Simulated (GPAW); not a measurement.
# Momentum dependence of losses in K

K, cubic, space group Im3̄m (No. 229), a = 5.225 Å. GPAW computed the loss function with PBE in the random-phase approximation, with local fields, on 12 × 12 × 12 k-points and with Lorentzian lines of 0.30 eV full width. Each curve belongs to one momentum that the fast electron hands over, and is widened by a Gaussian of 0.8 eV, much as a spectrometer would do.

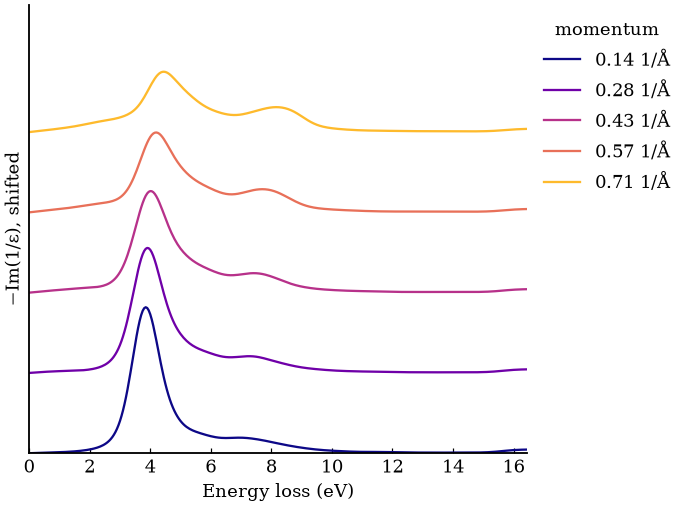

| momentum (1/Å) | highest point (eV) | its height |
| --- | --- | --- |
| 0.14 | 3.9 | 3.14 |
| 0.28 | 3.9 | 2.69 |
| 0.43 | 4.0 | 2.19 |
| 0.57 | 4.2 | 1.72 |
| 0.71 | 4.5 | 1.30 |

The highest point moves up with momentum, from 3.9 to 4.5 eV. Its height falls with each step. The momentum points along a face diagonal of the cube.

Wall times in the study that this comes from, which may hold more runs than are used here (GPAW, PBE, K, 1 atom, cutoff 500 eV), all on 1 thread of Arm Neoverse V1, shared host:

| run | k-mesh | local-field cutoff | wall time |
| --- | --- | --- | --- |
| SCF | 6×6×6 | – | 3.9 s |
| states at fixed density | 12×12×12 | – | 4 min |
| loss spectrum | 12×12×12 | 50 eV | 4.5 min |

Each time is that of one step. Some steps read the files of earlier runs, which need not all be listed here.
